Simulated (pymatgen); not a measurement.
# NaCu₂S₂O₁₀ seen with X-rays and with neutrons

NaCu₂S₂O₁₀ in the monoclinic space group C2/m, a = 8.949 Å, b = 6.060 Å, c = 8.237 Å and β = 121.6° (computed by DFT). The two patterns below are simulations from the same structure, for Fe Kα radiation (1.9373 Å) and neutrons of 1.594 Å (without magnetic scattering). The axis d doesn’t depend on the wavelength, so lines of the same planes stand at the same place.

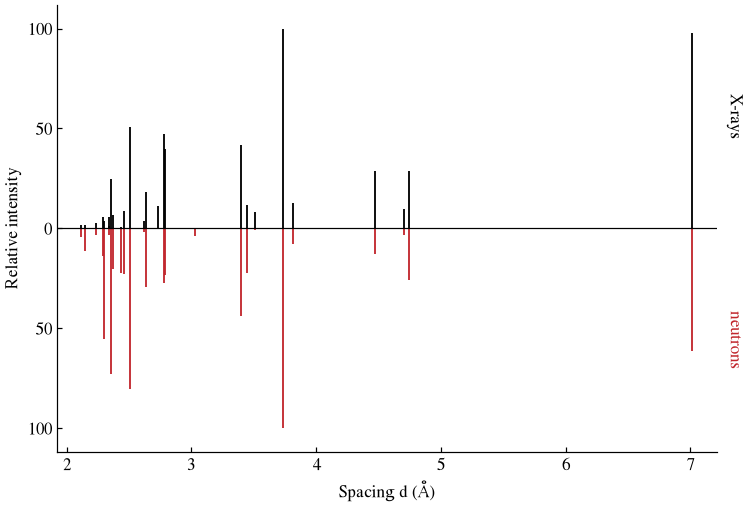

(202̄), at d = 3.734 Å, is the strongest line with both in the range shown. (313̄) goes from 4 % with X-rays to 55 % with neutrons. (001) goes from 98 % with X-rays to 62 % with neutrons. X-rays scatter from electrons, so Cu with 29 of them outweighs O with 8, and the atoms' scattering falls off towards small d. Neutrons scatter from nuclei, without such a fall-off, and with scattering lengths that have nothing to do with the number of electrons: 7.7 fm for Cu, 2.8 fm for S, 3.6 fm for Na and 5.8 fm for O. The X-ray pattern was computed with B factors of 1.1 to 1.7 Å², the neutron pattern with B factors of 0.3 to 0.5 Å². Both patterns are scaled to their strongest line in the range shown; lines under about 1 % are missing. The structure is taken as given: this run doesn't tell whether it is the form that the compound takes at room conditions.

Measured cost of the runs behind these results (pymatgen, NaCu2S2O10), all on 1 thread of Arm Neoverse V2, shared host:

| run | wall time |
| --- | --- |
| X-ray powder pattern | 1.2 s |
| neutron powder pattern | 1.2 s |
